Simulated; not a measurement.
# Geometry relaxation, with input and output: ThAgPO (part 1 of 2)

- system: ThAgPO (P4/nmm, 8 atoms in the cell)
- method: DFT PBEsol, scalar-relativistic, plane waves, PAW, no spin polarisation

The structure derives from a Materials Project entry. It belongs to a series of runs on one base structure; here: volume 16.811 Å³/atom. Figures and captions count atoms from 1; the log counts them from 0 in places.

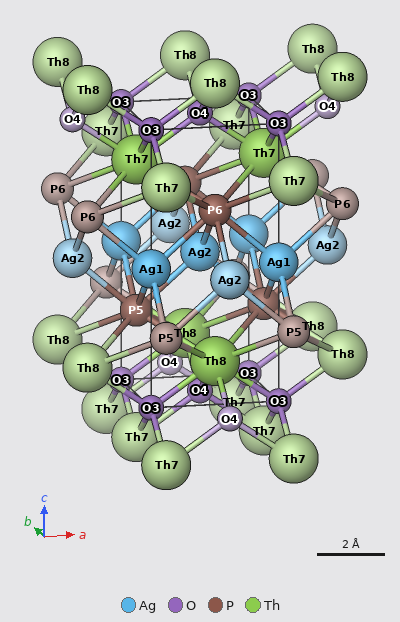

Figure 1. The starting structure (ball-and-stick view of the cell of the calculation, seen slightly off an axis; neighbours outside the cell are drawn fainter; atoms are numbered from 1 in the order of the input).

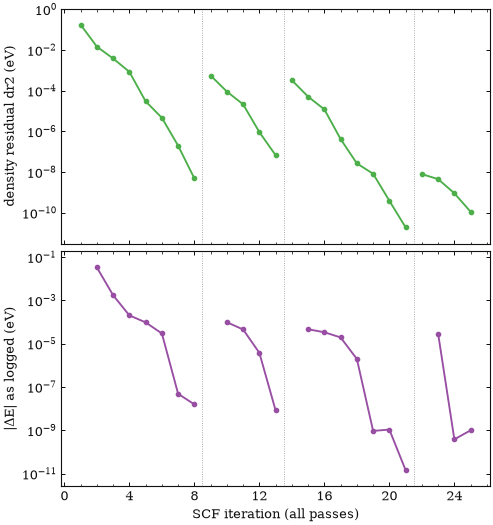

Figure 2. Convergence of the self-consistent field: density residual dr2 and size of the energy change against the SCF iteration. The dotted lines part the SCF passes of the relaxation: geometry steps, rejected trials and re-solves on a re-selected basis. The passes take 8, 5, 8 and 4 iterations.

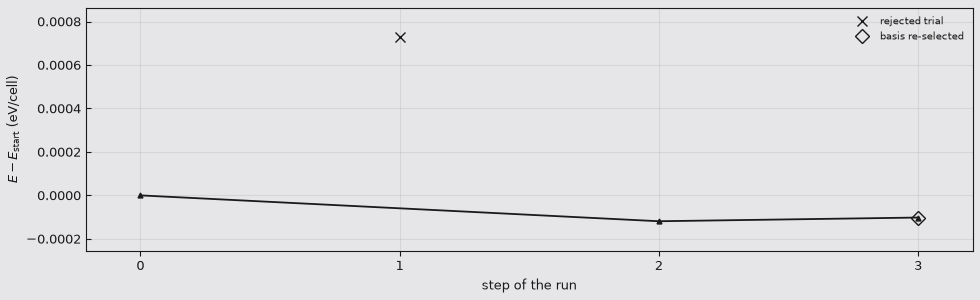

Figure 3. Progress of the relaxation, step by step (the first geometry is step 0 here and step 1 in the log). After 2 geometry steps the energy has fallen by 0.1 meV per cell of the calculation. The largest force component goes from 0.043 to 0.0033 eV/Å. Pressure: −0.53 GPa at the start and −0.46 GPa at the end. The line search rejected the trial step at point 1 (counted from 0) and went back. No atom moves by more than 0.005 Å relative to the cell. The space group stays P4/nmm (No. 129). A last SCF at the same geometry on a re-selected plane-wave basis shifts the energy by +0.0 meV per cell of the calculation. (Atoms are counted from 1 in the order of the input.)

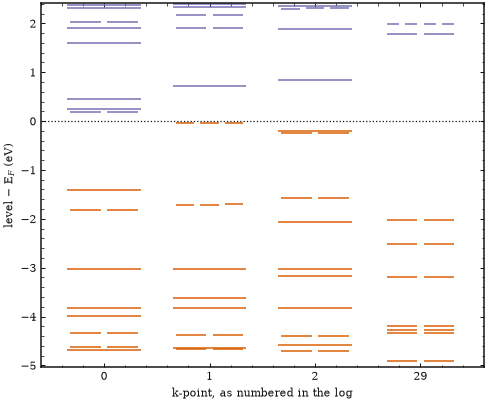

Figure 4. Kohn–Sham levels near the Fermi level (dotted) at the few k-points that the log prints; levels within 0.02 eV of each other stand side by side. The system is metallic on the full mesh.

The input that produced these results follows, with the program's output.

Input
```yaml
crystal:
  lattice:
    - [3.9552209957, 0.0, 0.0]
    - [0.0, 3.9552209957, 0.0]
    - [0.0, 0.0, 8.5968546839]
  atoms:
    - { symbol: Ag, position: [0.0, 0.0, 0.5] }
    - { symbol: Ag, position: [0.5, 0.5, 0.5] }
    - { symbol: O, position: [0.0, 0.0, 0.0] }
    - { symbol: O, position: [0.5, 0.5, 0.0] }
    - { symbol: P, position: [0.0, 0.5, 0.3006311789] }
    - { symbol: P, position: [0.5, 0.0, 0.6993688211] }
    - { symbol: Th, position: [0.0, 0.5, 0.8437212696] }
    - { symbol: Th, position: [0.5, 0.0, 0.1562787304] }
basis:
  ecutwfc: 420
  ecutrho_ratio: 4
kpoints:
  mp_grid: { grid: [6, 6, 4] }
hamiltonian:
  xc: pbesol
scf:
  occupations: { method: gaussian, width: 0.05 }
output:
  forces: true
  stress: true
  eigenvalues: true
relax:
  f_tol: 0.01
  max_steps: 40
  cell: { stress_tol: 0.1, fix: [volume] }
```

Run as:
```bash
dft run input.yaml --threads 8 --pin off --max-ram 12288MiB --backend cpu --events-out ev --progress --plain --runs-dir out
```

Log
```
Engine: dft, aarch64-unknown-linux-gnu
Pseudopotentials: kind: paw
Pseudopotential: Ag, paw, valence charge 19, recommended cutoff 420 eV (normal), Ag.paw
Pseudopotential: O, paw, valence charge 6, recommended cutoff 420 eV (normal), O.paw
Pseudopotential: P, paw, valence charge 5, recommended cutoff 420 eV (normal), P.paw
Pseudopotential: Th, paw, valence charge 12, recommended cutoff 420 eV (normal), Th.paw
Functional definition: PBEsol
  exchange = pbesol_x
  correlation = pbesol_c
Crystal: 8 atoms, lattice volume = 134.487 Å³
Basis set: ecut = 420 eV, 2669 PW (Γ), exchange–correlation on 54×54×120 points (8 copies of the dense FFT grid, shifted against one another)
Bands: 51, of which v1, the nominal top of the filled ones, is band 42 counted from 1 (41 counted from 0)
Symmetry: 16 space group operations
Space group: P4/nmm (ITA 129), of the structure as read, at distance tolerance 5.1e-5 Å
k-points: 30 of 144
Non-local potential: Ag, projectors of the file, l = 0: 3, l = 1: 2, l = 2: 2, l = 3: 1
Non-local potential: O, projectors of the file, l = 0: 2, l = 1: 2, l = 2: 1
Non-local potential: P, projectors of the file, l = 0: 2, l = 1: 2, l = 2: 2
Non-local potential: Th, projectors of the file, l = 0: 3, l = 1: 2, l = 2: 2, l = 3: 3
PAW form: soft (Blöchl's): semilocal exchange-correlation on the pseudo side does not see the compensation charge
PAW frozen core: Ag, regenerated for the run's functional, and the local potential with it (the file was generated under x = pbe(κ = 0.804, μ = 0.2195149727645171), c = pbe(β = 0.06672455060314922))
PAW frozen core: O, regenerated for the run's functional, and the local potential with it (the file was generated under x = pbe(κ = 0.804, μ = 0.2195149727645171), c = pbe(β = 0.06672455060314922))
PAW frozen core: P, regenerated for the run's functional, and the local potential with it (the file was generated under x = pbe(κ = 0.804, μ = 0.2195149727645171), c = pbe(β = 0.06672455060314922))
PAW frozen core: Th, regenerated for the run's functional, and the local potential with it (the file was generated under x = pbe(κ = 0.804, μ = 0.2195149727645171), c = pbe(β = 0.06672455060314922))
PAW one-centre angular grid: Ag, 590 points (default); XC on 64 Gauss nodes
PAW one-centre angular grid: O, 110 points (default); XC on 64 Gauss nodes
PAW one-centre angular grid: P, 110 points (default); XC on 64 Gauss nodes
PAW one-centre angular grid: Th, 590 points (default); XC on 64 Gauss nodes
Initial density: superposition of atomic densities (neutral atoms: chi_scale 0, normalization atom), corrected by the library's trained network
Initial wavefunctions: pseudopotential atomic-orbital guess
Functional: x = pbesol(κ = 0.804, μ = 0.12345679012345678), c = pbesol(β = 0.046)
SCF iter   1: F=—  HF=-43768.967219 eV  |F-HF|=—  |Δ(HF+E_count)|=         —  Δρ=1.17e-2  dr2=1.76e-1  ethr=1.77e-3  ⟨swp⟩=7.4  Hψ=6276  notcnv=0  defer=1
preconditioner: auto → Resta (q_TF=auto, 2.522 Å⁻¹)  ε∞=7.4  [insulator: Δε(μ)=0.224 eV  Ē_g=10.126 eV  σ=0.050 eV  W_gap=0.75  n_scr=38 (ndim 8)  ℏωp=25.6 eV  f_vac=0.000  D(μ)=0.50/eV (n_scr^D=2)  ε∞_Penn≈7.4]
SCF iter   2: F=—  HF=-43768.933957 eV  |F-HF|=—  |Δ(HF+E_count)|=   3.33e-2  Δρ=3.68e-3  dr2=1.47e-2  ethr=2.09e-4  ⟨swp⟩=3.0  Hψ=3033  notcnv=0  defer=112
SCF iter   3: F=—  HF=-43768.932217 eV  |F-HF|=—  |Δ(HF+E_count)|=   1.74e-3  Δρ=1.88e-3  dr2=3.85e-3  ethr=1.75e-5  ⟨swp⟩=2.0  Hψ=2158  notcnv=0  defer=112
SCF iter   4: F=—  HF=-43768.932013 eV  |F-HF|=—  |Δ(HF+E_count)|=   2.04e-4  Δρ=7.67e-4  dr2=8.49e-4  ethr=4.58e-6  ⟨swp⟩=2.3  Hψ=2303  notcnv=0  defer=112
SCF iter   5: F=—  HF=-43768.931916 eV  |F-HF|=—  |Δ(HF+E_count)|=   9.71e-5  Δρ=1.56e-4  dr2=3.02e-5  ethr=1.01e-6  ⟨swp⟩=2.0  Hψ=2047  notcnv=0  defer=112
SCF iter   6: F=—  HF=-43768.931886 eV  |F-HF|=—  |Δ(HF+E_count)|=   2.99e-5  Δρ=5.95e-5  dr2=4.69e-6  ethr=3.60e-8  ⟨swp⟩=2.5  Hψ=2433  notcnv=0  defer=112
SCF iter   7: F=—  HF=-43768.931886 eV  |F-HF|=—  |Δ(HF+E_count)|=   4.88e-8  Δρ=1.06e-5  dr2=1.99e-7  ethr=5.58e-9  ⟨swp⟩=2.0  Hψ=2039  notcnv=0  defer=112
SCF iter   8: F=-43768.931886 eV  HF=-43768.931886 eV  |F-HF|=9.97e-10  |Δ(HF+E_count)|=   1.59e-8  Δρ=1.87e-6  dr2=4.89e-9  ethr=1.19e-10  ⟨swp⟩=11.9  Hψ=6936  notcnv=0
SCF 1 converged in 8 iterations: F = -43768.931886 eV  dr2 = 4.89e-9
  greatest PAW one-centre occupation: 1.001 electrons in one spin orbital (limit 2), on the Ag atom at site 1 (counted from 0), in its partial waves of l = 0
relax step   1: F+E_penalty+E_count = -43768.93188627 eV  Δ(F+E_penalty+E_count) = +0.000e0 eV  max|allowed force component| = 4.326e-2 eV/Å  Δτ_max = 0.0000 Å  P = -0.533 GPa  Ω = 134.487 Å³  fix = [volume]  reactions: volume -0.533 GPa  (8 SCF iters, dr2 threshold 1.00e-7 eV, accepted)
Basis set: ecut = 420 eV, 2677 PW (Γ), exchange–correlation on 54×54×120 points (8 copies of the dense FFT grid, shifted against one another)
Initial density: handed on by an earlier stage of this run
Initial wavefunctions: those handed on with the density
iter 1 solved again at ethr=6.31e-7 eV; its pass at ethr=3.10e-3 eV (dr2=5.30e-4 eV) is discarded
SCF iter   1: F=—  HF=-43768.931305 eV  |F-HF|=—  |Δ(HF+E_count)|=         —  Δρ=6.73e-4  dr2=5.61e-4  ethr=6.31e-7  ⟨swp⟩=2.7  Hψ=7814  notcnv=0
preconditioner: auto → Resta (q_TF=auto, 2.522 Å⁻¹)  ε∞=7.3  [insulator: Δε(μ)=0.209 eV  Ē_g=10.224 eV  σ=0.050 eV  W_gap=0.82  n_scr=38 (ndim 8)  ℏωp=25.6 eV  f_vac=0.000  D(μ)=0.59/eV (n_scr^D=2)  ε∞_Penn≈7.3]
SCF iter   2: F=—  HF=-43768.931207 eV  |F-HF|=—  |Δ(HF+E_count)|=   9.88e-5  Δρ=2.92e-4  dr2=9.10e-5  ethr=6.31e-7  ⟨swp⟩=2.0  Hψ=2374  notcnv=0
SCF iter   3: F=—  HF=-43768.931161 eV  |F-HF|=—  |Δ(HF+E_count)|=   4.56e-5  Δρ=1.43e-4  dr2=2.15e-5  ethr=1.08e-7  ⟨swp⟩=2.1  Hψ=2435  notcnv=0
SCF iter   4: F=—  HF=-43768.931157 eV  |F-HF|=—  |Δ(HF+E_count)|=   3.79e-6  Δρ=2.43e-5  dr2=9.25e-7  ethr=2.56e-8  ⟨swp⟩=2.1  Hψ=2381  notcnv=0
SCF iter   5: F=-43768.931157 eV  HF=-43768.931157 eV  |F-HF|=2.58e-8  |Δ(HF+E_count)|=   8.34e-9  Δρ=7.31e-6  dr2=6.76e-8  ethr=1.39e-10  ⟨swp⟩=8.8  Hψ=7014  notcnv=0
SCF 2 converged in 5 iterations: F = -43768.931157 eV  dr2 = 6.76e-8
relax step   2: F+E_penalty+E_count = -43768.93115717 eV  Δ(F+E_penalty+E_count) = +7.291e-4 eV  max|allowed force component| = 1.307e-1 eV/Å  Δτ_max = 0.0076 Å  P = -0.276 GPa  Ω = 134.487 Å³  energy of the carried Pulay correction = -8.982e-17 eV  fix = [volume]  (5 SCF iters, dr2 threshold 1.17e-7 eV, rejected (line search))
iter 1 solved again at ethr=3.69e-7 eV; its pass at ethr=3.10e-3 eV (dr2=3.10e-4 eV) is discarded
SCF iter   1: F=—  HF=-43768.932107 eV  |F-HF|=—  |Δ(HF+E_count)|=         —  Δρ=5.08e-4  dr2=3.27e-4  ethr=3.69e-7  ⟨swp⟩=3.0  Hψ=8661  notcnv=0
preconditioner: auto → Resta (q_TF=auto, 2.522 Å⁻¹)  ε∞=7.3  [insulator: Δε(μ)=0.210 eV  Ē_g=10.221 eV  σ=0.050 eV  W_gap=0.82  n_scr=38 (ndim 8)  ℏωp=25.6 eV  f_vac=0.000  D(μ)=0.59/eV (n_scr^D=2)  ε∞_Penn≈7.3]
SCF iter   2: F=—  HF=-43768.932060 eV  |F-HF|=—  |Δ(HF+E_count)|=   4.67e-5  Δρ=2.19e-4  dr2=5.11e-5  ethr=3.69e-7  ⟨swp⟩=2.0  Hψ=2334  notcnv=0
SCF iter   3: F=—  HF=-43768.932026 eV  |F-HF|=—  |Δ(HF+E_count)|=   3.40e-5  Δρ=1.06e-4  dr2=1.21e-5  ethr=6.08e-8  ⟨swp⟩=2.0  Hψ=2449  notcnv=0
SCF iter   4: F=—  HF=-43768.932007 eV  |F-HF|=—  |Δ(HF+E_count)|=   1.96e-5  Δρ=1.70e-5  dr2=4.20e-7  ethr=1.44e-8  ⟨swp⟩=2.0  Hψ=2378  notcnv=0
SCF iter   5: F=—  HF=-43768.932005 eV  |F-HF|=—  |Δ(HF+E_count)|=   1.98e-6  Δρ=4.86e-6  dr2=2.68e-8  ethr=5.00e-10  ⟨swp⟩=2.6  Hψ=2348  notcnv=0
SCF iter   6: F=—  HF=-43768.932005 eV  |F-HF|=—  |Δ(HF+E_count)|=  9.46e-10  Δρ=2.22e-6  dr2=8.30e-9  ethr=3.19e-11  ⟨swp⟩=2.0  Hψ=2736  notcnv=0
SCF iter   7: F=—  HF=-43768.932005 eV  |F-HF|=—  |Δ(HF+E_count)|=   1.09e-9  Δρ=4.52e-7  dr2=3.91e-10  ethr=9.88e-12  ⟨swp⟩=2.0  Hψ=2163  notcnv=0
SCF iter   8: F=-43768.932005 eV  HF=-43768.932005 eV  |F-HF|=1.46e-11  |Δ(HF+E_count)|=  1.46e-11  Δρ=1.16e-7  dr2=1.92e-11  ethr=1.00e-12  ⟨swp⟩=5.7  Hψ=5670  notcnv=0
SCF 3 converged in 8 iterations: F = -43768.932005 eV  dr2 = 1.92e-11
relax step   3: F+E_penalty+E_count = -43768.93200476 eV  Δ(F+E_penalty+E_count) = -1.185e-4 eV  max|allowed force component| = 3.249e-3 eV/Å  Δτ_max = 0.0019 Å  P = -0.460 GPa  Ω = 134.487 Å³  energy of the carried Pulay correction = +8.324e-15 eV  fix = [volume]  reactions: volume -0.460 GPa  (8 SCF iters, accepted)
Initial wavefunctions: pseudopotential atomic-orbital guess (no wavefunctions were taken with the density)
iter 1 solved again at ethr=1.96e-6 eV; its pass at ethr=3.10e-3 eV (dr2=1.65e-3 eV) is discarded
```

Timing: the PBEsol fixed-volume relaxation behind this (8 atoms in its input) took 9.4 s of wall time on 8 threads of Arm Neoverse V1, with a peak memory of 0.78 GiB. The host was shared with other jobs. The program was a development build.
